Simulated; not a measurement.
# Phonons of AlAs, coloured by their Grüneisen parameters

AlAs, cubic, space group F4̄3m (No. 216); a = 5.670 Å. Phonons computed with PBE+D3(BJ) in Quantum ESPRESSO and phonopy from the forces in 3 × 3 × 3 supercells with displaced atoms (a plane-wave cutoff of 544 eV and 6 × 6 × 6 k-points for the unit cell).

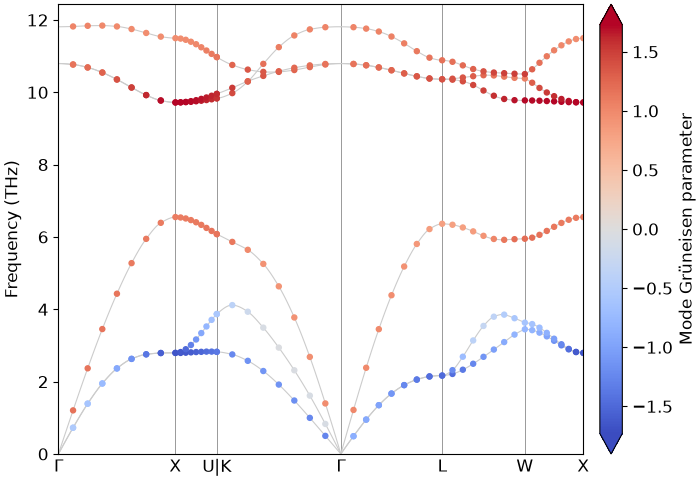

The Grüneisen parameter of a mode, −d ln ω / d ln V, tells how its frequency responds to a change of volume; here it comes from phonons at 98.5 and 101.5 % of the volume. Apart from Γ itself it runs on this path from −1.66 (at X, 2.79 THz) to 1.73 (at X, 9.72 THz). 33 % of the points are negative: these modes stiffen as the crystal expands, and where they dominate, at low temperature, they can make it contract on heating.

Wall times in the study that this comes from, which may hold more runs than are used here (PBE+D3(BJ), AlAs, cutoff 40 Ry), on shared hosts:

| program | run | atoms | k-mesh | supercell | hardware | runs | wall time |
| --- | --- | --- | --- | --- | --- | --- | --- |
| Quantum ESPRESSO's pw.x | SCF | 2 | 6×6×6 | – | 4 MPI ranks of Arm Neoverse N1 | 1 | 2.8 s |
| Quantum ESPRESSO's pw.x | cell relaxation | 2 | 8×8×8 | – | 4 MPI ranks of Arm Neoverse N1 | 1 | 14 s |
| Quantum ESPRESSO's pw.x | SCF | 2 | 8×8×8 | – | 4 MPI ranks of Arm Neoverse N1 | 6 | 4.3 to 4.9 s each |
| Quantum ESPRESSO's d3hess.x | Hessian of the dispersion term | 2 | 8×8×8 | – | 1 thread of Arm Neoverse N1 | 5 | 2.5 s each |
| Quantum ESPRESSO's ph.x | phonons by linear response | 2 | 8×8×8 | – | 4 MPI ranks of Arm Neoverse N1 | 6 | 46 to 48 s each |
| Quantum ESPRESSO's pw.x | SCF | 54 in the unit cell | 2×2×2 | 3×3×3 | 2 MPI ranks of Arm Neoverse N1 | 7 | 36 to 41 min each |

Each time is that of one step. Some steps read the files of earlier runs, which need not all be listed here.

[This study's Quantum ESPRESSO runs used version 7.5.]
